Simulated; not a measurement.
# ZnS (F-43m): H_i (bond centre, by S), q = −1

Wanted: the geometry of H_i (bond centre, by S) at charge −1 in ZnS (F-43m), and the states that it brings. We take a cell of 54 host atoms with 1 H put in.

Program: an electronic-structure code. Level of theory: plane-wave PAW DFT, r2SCAN; relaxation and single points of a defect supercell at fixed charge in a uniform background. Results are calculated unless marked as measured.

**1. The structure**

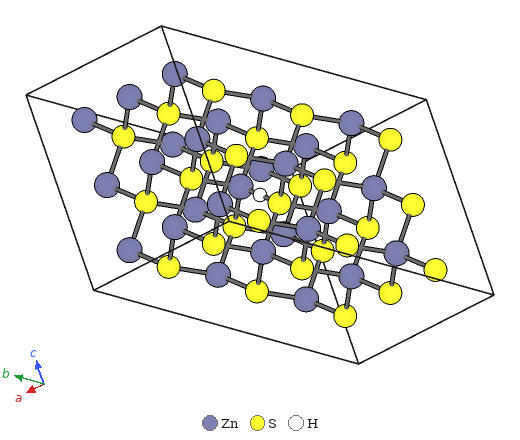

The starting structure, seen from a free direction (zinc blue, sulfur yellow, hydrogen white).

The cell holds 55 atoms: 27 Zn, 27 S and 1 H. Cell: a = 11.435 Å, b = 11.435 Å, c = 11.435 Å, α = 60.0°, β = 60.0°, γ = 60.0°. It derives from ZnS (space group F-43m). Nearest the centre at fractional (0.292, 0.625, 0.625): H55 at 0.00 Å, Zn35 at 1.17 Å, S10 at 1.17 Å, S28 at 2.94 Å, S16 at 2.94 Å, S12 at 2.94 Å, Zn29 at 2.94 Å, Zn33 at 2.94 Å. The cell carries charge −1.

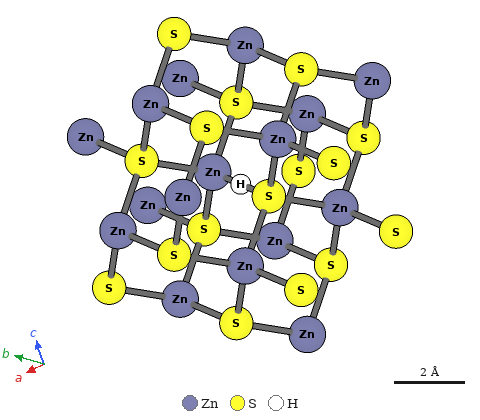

The atoms within 5 Å of the centre.

As a file:

```xyz
55
Lattice="0.0000 8.0855 8.0855 8.0855 0.0000 8.0855 8.0855 8.0855 0.0000" Properties=species:S:1:pos:R:3 pbc="T T T"
Zn    0.0000    0.0000    0.0000
S     4.0427    4.0427    4.0427
Zn    2.6952    2.6952    0.0000
S     6.7379    6.7379    4.0427
Zn    5.3903    5.3903    0.0000
S     9.4331    9.4331    4.0427
Zn    2.6952    0.0000    2.6952
S     6.7379    4.0427    6.7379
Zn    5.3903    2.6952    2.6952
S     9.4331    6.7379    6.7379
Zn    8.0855    5.3903    2.6952
S    12.1282    9.4331    6.7379
Zn    5.3903    0.0000    5.3903
S     9.4331    4.0427    9.4331
Zn    8.0855    2.6952    5.3903
S    12.1282    6.7379    9.4331
Zn   10.7806    5.3903    5.3903
S    14.8234    9.4331    9.4331
Zn    0.0000    2.6952    2.6952
S     4.0427    6.7379    6.7379
Zn    2.6952    5.3903    2.6952
S     6.7379    9.4331    6.7379
Zn    5.3903    8.0855    2.6952
S     9.4331   12.1282    6.7379
Zn    2.6952    2.6952    5.3903
S     6.7379    6.7379    9.4331
Zn    5.3903    5.3903    5.3903
S     9.4331    9.4331    9.4331
Zn    8.0855    8.0855    5.3903
S    12.1282   12.1282    9.4331
Zn    5.3903    2.6952    8.0855
S     9.4331    6.7379   12.1282
Zn    8.0855    5.3903    8.0855
S    12.1282    9.4331   12.1282
Zn   10.7806    8.0855    8.0855
S    14.8234   12.1282   12.1282
Zn    0.0000    5.3903    5.3903
S     4.0427    9.4331    9.4331
Zn    2.6952    8.0855    5.3903
S     6.7379   12.1282    9.4331
Zn    5.3903   10.7806    5.3903
S     9.4331   14.8234    9.4331
Zn    2.6952    5.3903    8.0855
S     6.7379    9.4331   12.1282
Zn    5.3903    8.0855    8.0855
S     9.4331   12.1282   12.1282
Zn    8.0855   10.7806    8.0855
S    12.1282   14.8234   12.1282
Zn    5.3903    5.3903   10.7806
S     9.4331    9.4331   14.8234
Zn    8.0855    8.0855   10.7806
S    12.1282   12.1282   14.8234
Zn   10.7806   10.7806   10.7806
S    14.8234   14.8234   14.8234
H    10.1069    7.4117    7.4117
```

Known beforehand: the electronic dielectric constant, 6.09, and the static one, 9.21, computed on the host (DFPT, PBEsol, on the r2SCAN cell), and a cell off the functional's own equilibrium shifts the ionic part.

The cell's shortest repeat is 11.4 Å.

**2. Relaxation, r2SCAN**

Random displacements of about 0.05 Å break the site symmetry at the start, so that the relaxation can reach a distorted minimum if there is one. Forces are taken at one point at (¼, ¼, ¼). The cell holds 1 electron more than the neutral one, with a uniform background that keeps it neutral on the whole.

The input, qm1.relax/input.yaml:

```yaml
crystal:
  lattice:
    - [0.0, 2.69516123, 2.69516123]
    - [2.69516123, 0.0, 2.69516123]
    - [2.69516123, 2.69516123, 0.0]
  atoms:
    - { symbol: Zn, position: [0.0, 0.0, 0.0] }
    - { symbol: S, position: [0.75, 0.75, 0.75] }
  supercell: [3, 3, 3]
  defects: [{ interstitial: { symbol: H, position: [0.291667, 0.625, 0.625] } }]
total_charge: -1
basis:
  ecutwfc: 500
  xc_grid: 2
hamiltonian:
  xc: r2scan
  pseudopotentials: { kind: paw, paw: { folder: soft_1 } }
kpoints:
  mp_grid: { grid: [1, 1, 1], shift: [0.25, 0.25, 0.25] }
scf:
  occupations: { method: fixed }
  max_iter: 100
output:
  forces: true
  charged_corrections: { epsilon: 6.09, static_epsilon: 9.21 }
relax:
  f_tol: 0.02
  max_steps: 80
  random_displacement: { amplitude: 0.05, seed: 408 }
checkpoint:
  write: "../qm1.relax.run"
  compress: false
  write_wavefunctions: true
  write_every: 100000
```

Command:

```
> dft run input.yaml --threads 4 --pin off --max-ram 15073MiB --backend cpu --events-out ev --progress --plain --runs-dir out
```

Numbers of over 12 decimals in the logs are rounded to 6 here.

Output:

```text
[... repeated set-up lines and file paths are left out, and long positions are rounded to six places ...]
Engine: dft, aarch64-unknown-linux-gnu
Pseudopotentials: kind: paw
Pseudopotential: Zn, paw, valence charge 12, recommended cutoff 500 eV (meta_gga), soft_1/Zn.paw
Pseudopotential: S, paw, valence charge 6, recommended cutoff 500 eV (meta_gga), soft_1/S.paw
Pseudopotential: H, paw, valence charge 1, recommended cutoff 500 eV (meta_gga), soft_1/H.paw
Functional definition: r2SCAN
  parameter k0 = 0.174
  parameter k1 = 0.065
  parameter a1 = 4.9479
  exchange = r2scan_x(k0 = k0, k1 = k1, a1 = a1)
  correlation = r2scan_c
Crystal: 55 atoms, lattice volume = 1057.178 Å³
Basis set: ecut = 500 eV, 26813 PW (Γ), exchange–correlation on 180×180×180 points (8 copies of the dense FFT grid, shifted against one another)
Bands: 299, of which v1, the nominal top of the filled ones, is band 244 counted from 1 (243 counted from 0)
Symmetry: 1 space group operations
k-points: 1
Non-local potential: Zn, projectors of the file, l = 0: 2, l = 1: 2, l = 2: 3, l = 3: 1
Non-local potential: S, projectors of the file, l = 0: 2, l = 1: 2, l = 2: 1
Non-local potential: H, projectors of the file, l = 0: 2, l = 1: 1
PAW form: soft (Blöchl's): semilocal exchange-correlation on the pseudo side does not see the compensation charge
PAW frozen core: Zn, regenerated for the run's functional (the file was generated under x = pbe(κ = 0.804, μ = 0.219515), c = pbe(β = 0.066725))
PAW frozen core: S, regenerated for the run's functional (the file was generated under x = pbe(κ = 0.804, μ = 0.219515), c = pbe(β = 0.066725))
PAW one-centre angular grid: Zn, 590 points (default); XC on 160 Gauss nodes
PAW one-centre angular grid: S, 302 points (default); XC on 160 Gauss nodes
PAW one-centre angular grid: H, 302 points (default); XC on 160 Gauss nodes
Initial density: superposition of atomic densities (chi_scale 0.1, normalization cell, long waves kept (reshape's long-wave potential 0.02 eV rms))
Initial wavefunctions: pseudopotential atomic-orbital guess
Functional: x = r2scan, c = r2scan; τ floored in thin density (d = 2e-4 eV/Å³)
iter 1 solved again at ethr=2.89e-3 eV; its pass at ethr=3.10e-3 eV (dr2=1.41e1 eV) is discarded
SCF iter   1: F=—  HF=-114300.719531 eV  |F-HF|=—  |Δ(HF+E_count)|=         —  Δρ=4.68e-2  dr2=1.41e1  dr2_τ=5.55e-1  ethr=2.89e-3  ⟨swp⟩=1.0  Hψ=1605  notcnv=0  defer=51
preconditioner: auto → Resta (q_TF=auto, 2.398 Å⁻¹)  ε∞=5.5  [insulator: Δε(μ)=0.661 eV  Ē_g=11.872 eV  n_scr=258 (ndim 8)  ℏωp=25.2 eV  f_vac=0.000  ε∞_Penn≈5.5]
SCF iter   2: F=—  HF=-114299.991207 eV  |F-HF|=—  |Δ(HF+E_count)|=   7.28e-1  Δρ=1.95e-2  dr2=3.21e0  dr2_τ=4.31e-2  ethr=2.89e-3  ⟨swp⟩=3.0  Hψ=465  notcnv=0  defer=52
SCF iter   3: F=—  HF=-114300.247194 eV  |F-HF|=—  |Δ(HF+E_count)|=   2.56e-1  Δρ=1.26e-2  dr2=1.01e0  dr2_τ=1.31e-2  ethr=6.57e-4  ⟨swp⟩=3.0  Hψ=500  notcnv=0  defer=52
SCF iter   4: F=—  HF=-114300.068261 eV  |F-HF|=—  |Δ(HF+E_count)|=   1.79e-1  Δρ=3.02e-3  dr2=6.91e-2  dr2_τ=1.31e-3  ethr=2.06e-4  ⟨swp⟩=3.0  Hψ=573  notcnv=0  defer=53
SCF iter   5: F=—  HF=-114300.083197 eV  |F-HF|=—  |Δ(HF+E_count)|=   1.49e-2  Δρ=7.80e-4  dr2=5.97e-3  dr2_τ=3.62e-4  ethr=1.42e-5  ⟨swp⟩=3.0  Hψ=713  notcnv=0  defer=53
SCF iter   6: F=—  HF=-114300.084164 eV  |F-HF|=—  |Δ(HF+E_count)|=   9.68e-4  Δρ=4.37e-4  dr2=1.36e-3  dr2_τ=2.20e-5  ethr=1.22e-6  ⟨swp⟩=3.0  Hψ=712  notcnv=0  defer=53
SCF iter   7: F=—  HF=-114300.083832 eV  |F-HF|=—  |Δ(HF+E_count)|=   3.33e-4  Δρ=1.94e-4  dr2=3.20e-4  dr2_τ=4.54e-6  ethr=2.78e-7  ⟨swp⟩=3.0  Hψ=629  notcnv=0  defer=53
SCF iter   8: F=—  HF=-114300.083910 eV  |F-HF|=—  |Δ(HF+E_count)|=   7.81e-5  Δρ=5.84e-5  dr2=5.67e-5  dr2_τ=1.43e-6  ethr=6.56e-8  ⟨swp⟩=3.0  Hψ=498  notcnv=0  defer=53
SCF iter   9: F=-114300.083917 eV  HF=-114300.083919 eV  |F-HF|=2.15e-6  |Δ(HF+E_count)|=   9.23e-6  Δρ=2.22e-5  dr2=3.11e-6  dr2_τ=1.03e-7  ethr=2.05e-9  ⟨swp⟩=4.0  Hψ=1335  notcnv=0
SCF 1 converged in 9 iterations: F = -114300.083917 eV  dr2 = 3.11e-6
  greatest PAW one-centre occupation: 0.984 electrons in one spin orbital (limit 2), on the Zn atom at site 34 (counted from 0), in its partial waves of l = 2
relax step   1: F+E_penalty+E_count = -114300.08391673 eV  Δ(F+E_penalty+E_count) = +0.000e0 eV  max|allowed force component| = 8.904e0 eV/Å  Δτ_max = 0.0000 Å  (9 SCF iters, dr2 threshold 1.00e-5 eV, accepted)
[... the SCF cycles and remarks between the steps are left out from here to the last step ...]
relax step   2: F+E_penalty+E_count = -114302.89397633 eV  Δ(F+E_penalty+E_count) = -2.810e0 eV  max|allowed force component| = 4.623e0 eV/Å  Δτ_max = 0.1203 Å  (7 SCF iters, dr2 threshold 1.00e-4 eV, accepted)
relax step   3: F+E_penalty+E_count = -114304.52284716 eV  Δ(F+E_penalty+E_count) = -1.629e0 eV  max|allowed force component| = 1.829e0 eV/Å  Δτ_max = 0.2000 Å  (9 SCF iters, dr2 threshold 1.00e-4 eV, accepted)
relax step   4: F+E_penalty+E_count = -114305.19310735 eV  Δ(F+E_penalty+E_count) = -6.703e-1 eV  max|allowed force component| = 1.192e0 eV/Å  Δτ_max = 0.1948 Å  (8 SCF iters, dr2 threshold 1.00e-4 eV, accepted)
relax step   5: F+E_penalty+E_count = -114305.54949710 eV  Δ(F+E_penalty+E_count) = -3.564e-1 eV  max|allowed force component| = 8.833e-1 eV/Å  Δτ_max = 0.1948 Å  (6 SCF iters, dr2 threshold 1.00e-4 eV, accepted)
relax step   6: F+E_penalty+E_count = -114305.82816806 eV  Δ(F+E_penalty+E_count) = -2.787e-1 eV  max|allowed force component| = 4.762e-1 eV/Å  Δτ_max = 0.1914 Å  (6 SCF iters, dr2 threshold 1.00e-4 eV, accepted)
relax step   7: F+E_penalty+E_count = -114306.02931263 eV  Δ(F+E_penalty+E_count) = -2.011e-1 eV  max|allowed force component| = 3.362e-1 eV/Å  Δτ_max = 0.2000 Å  (6 SCF iters, dr2 threshold 6.59e-5 eV, accepted)
relax step   8: F+E_penalty+E_count = -114306.12502491 eV  Δ(F+E_penalty+E_count) = -9.571e-2 eV  max|allowed force component| = 1.990e-1 eV/Å  Δτ_max = 0.1948 Å  (6 SCF iters, dr2 threshold 3.29e-5 eV, accepted)
relax step   9: F+E_penalty+E_count = -114306.14121147 eV  Δ(F+E_penalty+E_count) = -1.619e-2 eV  max|allowed force component| = 9.587e-2 eV/Å  Δτ_max = 0.1100 Å  (6 SCF iters, dr2 threshold 1.39e-5 eV, accepted)
relax step  10: F+E_penalty+E_count = -114306.14941977 eV  Δ(F+E_penalty+E_count) = -8.208e-3 eV  max|allowed force component| = 4.108e-2 eV/Å  Δτ_max = 0.0276 Å  (6 SCF iters, dr2 threshold 2.13e-6 eV, accepted)
SCF iter   1: F=—  HF=-114306.146867 eV  |F-HF|=—  |Δ(HF+E_count)|=         —  Δρ=3.39e-4  dr2=8.54e-4  dr2_τ=3.27e-3  ethr=1.22e-6  ⟨swp⟩=5.0  Hψ=759  notcnv=0  defer=53
SCF iter   2: F=—  HF=-114306.150051 eV  |F-HF|=—  |Δ(HF+E_count)|=   3.18e-3  Δρ=1.81e-4  dr2=1.81e-4  dr2_τ=8.07e-6  ethr=1.75e-7  ⟨swp⟩=2.0  Hψ=572  notcnv=0  defer=53
SCF iter   3: F=—  HF=-114306.150094 eV  |F-HF|=—  |Δ(HF+E_count)|=   4.29e-5  Δρ=7.33e-5  dr2=4.19e-5  dr2_τ=7.59e-7  ethr=3.71e-8  ⟨swp⟩=2.0  Hψ=339  notcnv=0  defer=53
SCF iter   4: F=—  HF=-114306.150740 eV  |F-HF|=—  |Δ(HF+E_count)|=   6.46e-4  Δρ=3.94e-5  dr2=1.03e-5  dr2_τ=9.35e-8  ethr=8.60e-9  ⟨swp⟩=2.0  Hψ=490  notcnv=0  defer=46
SCF iter   5: F=—  HF=-114306.150736 eV  |F-HF|=—  |Δ(HF+E_count)|=   4.00e-6  Δρ=9.72e-6  dr2=1.56e-6  dr2_τ=2.15e-8  ethr=2.10e-9  ⟨swp⟩=2.0  Hψ=470  notcnv=0  defer=46
SCF iter   6: F=-114306.150736 eV  HF=-114306.150736 eV  |F-HF|=1.28e-8  |Δ(HF+E_count)|=   7.28e-8  Δρ=2.09e-6  dr2=5.36e-8  dr2_τ=2.00e-9  ethr=2.05e-11  ⟨swp⟩=4.0  Hψ=1404  notcnv=0
SCF 11 converged in 6 iterations: F = -114306.150736 eV  dr2 = 5.36e-8
relax step  11: F+E_penalty+E_count = -114306.15073608 eV  Δ(F+E_penalty+E_count) = -1.316e-3 eV  max|allowed force component| = 1.424e-2 eV/Å  Δτ_max = 0.0073 Å  (6 SCF iters, accepted)
NSCF: frozen V_eff on 1 k-points
the band table was solved once a step of the walk had ended and its energy, with any forces and stress, was formed, with the checks that follow a solve (1322 applications of the Hamiltonian). They found nothing against the state; [...]
iter 1 solved again at ethr=1.10e-11 eV; its pass at ethr=3.10e-3 eV (dr2=5.36e-8 eV) is discarded
SCF iter   1: F=—  HF=-114306.150736 eV  |F-HF|=—  |Δ(HF+E_count)|=         —  Δρ=2.09e-6  dr2=5.35e-8  dr2_τ=2.00e-9  ethr=1.10e-11  ⟨swp⟩=1.0  Hψ=830  notcnv=0
SCF iter   2: F=-114306.150736 eV  HF=-114306.150736 eV  |F-HF|=6.07e-9  |Δ(HF+E_count)|=   1.30e-8  Δρ=1.28e-6  dr2=2.40e-8  dr2_τ=2.35e-10  ethr=1.10e-11  ⟨swp⟩=3.0  Hψ=787  notcnv=0
SCF 12 converged in 2 iterations: F = -114306.150736 eV  dr2 = 2.40e-8
NSCF: frozen V_eff on 1 k-points
the band table was solved once a step of the walk had ended and its energy, with any forces and stress, was formed, with the checks that follow a solve (908 applications of the Hamiltonian). They found nothing against the state; [...]
SCF converged after 2 iterations
Free energy (F): -114306.150736 eV
Harris-Foulkes:  -114306.150736 eV  (|F-HF|=6.07e-9)
Internal energy: -114306.150736 eV  (E = F + TS)
E sigma→0 (E₀):  -114306.150736 eV
Fermi energy:    7.024229 eV
--- Per-component energies (eV) ---
  E_band       = -22.596044
  E_kinetic    = 6844.860845
  E_local      = -61364.401988  (includes V_loc(G=0)·N_el)
  E_nonlocal   = 23246.478379
  E_hartree    = 23474.499208
  E_xc         = -4179.590077
  E_vxc        = -3825.053197  (∫ρ·V_xc dr)
  E_paw        = -68404.306308  (= ΣΔE_a)
  E_vpaw       = -12059.050974  (= ΣTr[D̂ρ^β])
  E_aug_tail   = 0.001796  (compensation charges beyond the density's cutoff)
  E_vtau       = 185.572229  (kinetic-family band-sum trace: ∫τ·v_τ [+ j·A + Jᵃ·Aᵃ] dr)
  E_ewald      = -33915.798234
  E_core_change = -7.894357  (= ΣΔE_core)
  E_smearing   = -0.000000  (= −TS)
  E_closure    = -0.000000  (closes the sum)
  E_deformation_potential = -11.944846  (in the stress; not in F)
  Σ components = -114306.150736   (vs F -114306.150736, Δ=0.00e0)
--- Forces (eV/Å), atoms counted from 1 ---
  atom   1  Zn     0.00381909     0.00257916     0.00281856
  atom   2  S      0.00871804     0.00305610     0.00100595
  [... 7 atoms left out ...]
  atom  10  S      0.00826646    -0.00100940     0.00576186
  [... 1 atom left out ...]
  atom  12  S      0.00245475     0.00265436     0.00371353
  [... 3 atoms left out ...]
  atom  16  S      0.00400484     0.00103368     0.00327068
  atom  17  Zn     0.00497384    -0.00385632    -0.00329052
  [... 10 atoms left out ...]
  atom  28  S      0.00364864    -0.00132532    -0.00218377
  atom  29  Zn    -0.00242971     0.00986181    -0.00218493
  [... 3 atoms left out ...]
  atom  33  Zn    -0.00299483    -0.00408818     0.00563527
  [... 1 atom left out ...]
  atom  35  Zn    -0.01424890    -0.00568791    -0.00916581
  [... 11 atoms left out ...]
  atom  47  Zn     0.00094677    -0.00348653    -0.00289260
  [... 7 atoms left out ...]
  atom  55  H      0.00475409     0.00438592     0.00411901
  max |Σ_I F_I| component: 1.27e-3 eV/Å
--- Charged-cell corrections in eV (Makov–Payne, q = -1.000 e, ε = 9.210) ---
  F (periodic)     = -114306.150736  (uncorrected; the corrections below are reported, never added to it)
  E_corr1          = +0.221642  (monopole, q²α_M/2εL)
  F Makov-Payne    = -114305.929094  (F + E_corr1; no measured alignment; for a localised charge, not one spread in a band: unchecked)
  no potential alignment in this run, which stands beside a crystal: run the host's input off dft write-host-input, and read the two finished runs by dft place-levels (neither reads a slab, a wire or a sheet, whose cell leaves a vacuum)
--- Band table (eV) ---
  k-point 0: bands = ["-8.1031", "-7.7181", "-7.5157", "-7.5157", [... 291 left out ...] "12.9061", "12.9061", "12.9353", "12.9361"]
--- Relaxed structure (11 steps of the walk, 11 accepted, 0 SCFs on fresh bases) ---
  F+E_penalty+E_count = -114306.15073608 eV   max|allowed force component| = 1.424e-2 eV/Å
  atoms:
    - { symbol: Zn, position: [0.002742, 0.001275, 0.000970] }
    - { symbol: S, position: [0.251088, 0.249899, 0.249545] }
    [... 7 atoms left out ...]
    - { symbol: S, position: [0.205329, 0.538165, 0.537872] }
    [... 1 atom left out ...]
    - { symbol: S, position: [0.252103, 0.585035, 0.919460] }
    [... 3 atoms left out ...]
    - { symbol: S, position: [0.252121, 0.919783, 0.584704] }
    - { symbol: Zn, position: [-0.001443, 0.664718, 0.664442] }
    [... 10 atoms left out ...]
    - { symbol: S, position: [0.586802, 0.585036, 0.584689] }
    - { symbol: Zn, position: [0.331849, 0.331414, 0.664415] }
    [... 3 atoms left out ...]
    - { symbol: Zn, position: [0.331887, 0.664723, 0.331116] }
    [... 1 atom left out ...]
    - { symbol: Zn, position: [0.337108, 0.670310, 0.669881] }
    [... 11 atoms left out ...]
    - { symbol: Zn, position: [0.666942, 0.337216, 0.666858] }
    [... 7 atoms left out ...]
    - { symbol: H, position: [0.283988, 0.616775, 0.616767] }
```

The job ended after 5.8 min (4 threads of Arm Neoverse V1, shared host; peak memory 2.9 GiB).

Step by step:

```
step  energy less that of the first step (eV)  largest force component (eV/Å)
   1                                   0.0000                          8.9037
   2                                  -2.8101                          4.6225
   3                                  -4.4389                          1.8293
   4                                  -5.1092                          1.1919
   5                                  -5.4656                          0.8833
   6                                  -5.7443                          0.4762
   7                                  -5.9454                          0.3362
   8                                  -6.0411                          0.1990
   9                                  -6.0573                          0.0959
  10                                  -6.0655                          0.0411
  11                                  -6.0668                          0.0142
```

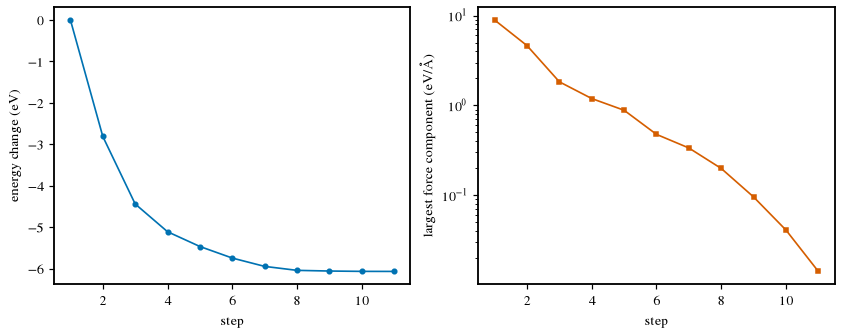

Energy and largest force along the relaxation.

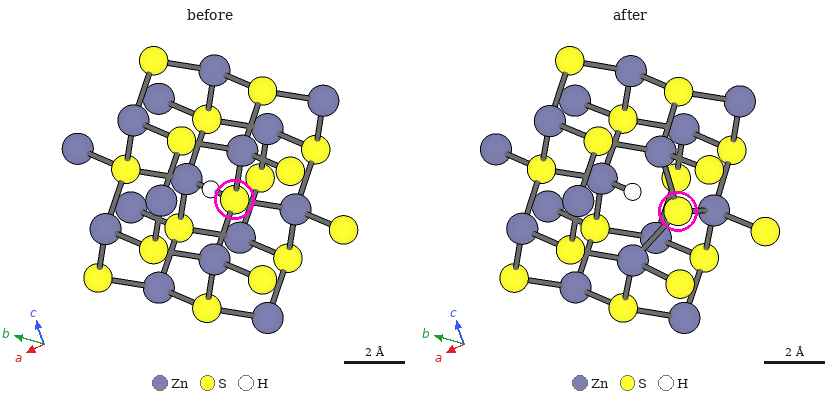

Before and after: the atoms that start within 5 Å of the centre. S10, which moves most, is ringed if it is among them.

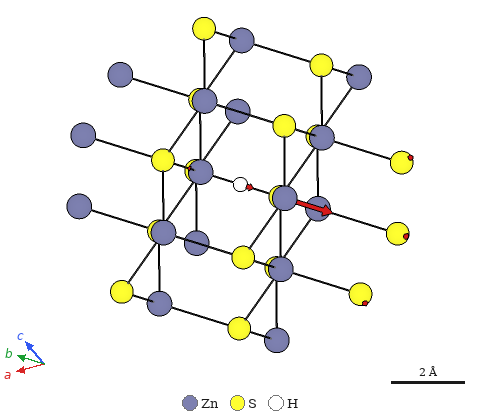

Displacements in the relaxation from the typed sites near the centre, scaled, the mean shift taken out; the longest in the cell stands for 1.26 Å.

The atoms that moved most (Å, from the sites as typed, ahead of the random displacement, the mean shift of all atoms taken out):

```
atom      dx      dy      dz  length
 S10  -0.728  -0.728  -0.728   1.261
 H55  -0.128  -0.128  -0.130   0.223
 S46   0.032  -0.104  -0.104   0.150
  S8  -0.103  -0.103   0.032   0.150
  S4  -0.103   0.032  -0.103   0.149
Zn35   0.060   0.058   0.059   0.102
 S18   0.036   0.039   0.039   0.065
 S34   0.039   0.039   0.035   0.065
```

The largest force component ends at 0.0142 eV/Å, within the tolerance of 0.02 eV/Å. The energy fell by 6.07 eV, counted from the randomly displaced start.

Neighbours of H55 at the end:

```
atom  distance (Å)
Zn35         1.492
 S10         2.205
Zn29         2.825
Zn17         2.825
Zn33         2.827
 S12         3.140
 S28         3.140
 S16         3.142
```

(Continued in part 2 of 2.)

[Logs are printed without paths, hosts, clocks, repeated set-up lines and the standing remarks that a program may print on its own settings, such as how far it seeks lower states.]

[Hosts, paths, dates, database ids (printed as entryN), source tags and the programs' standing remarks are cut or masked in the printed files.]

[A defect's name tells the site on which it was built; relaxed atoms can leave that site.]

[For some hosts the program warned that the k-mesh of the response run may be too coarse for force constants and the static dielectric constant; such warnings are not shown here.]
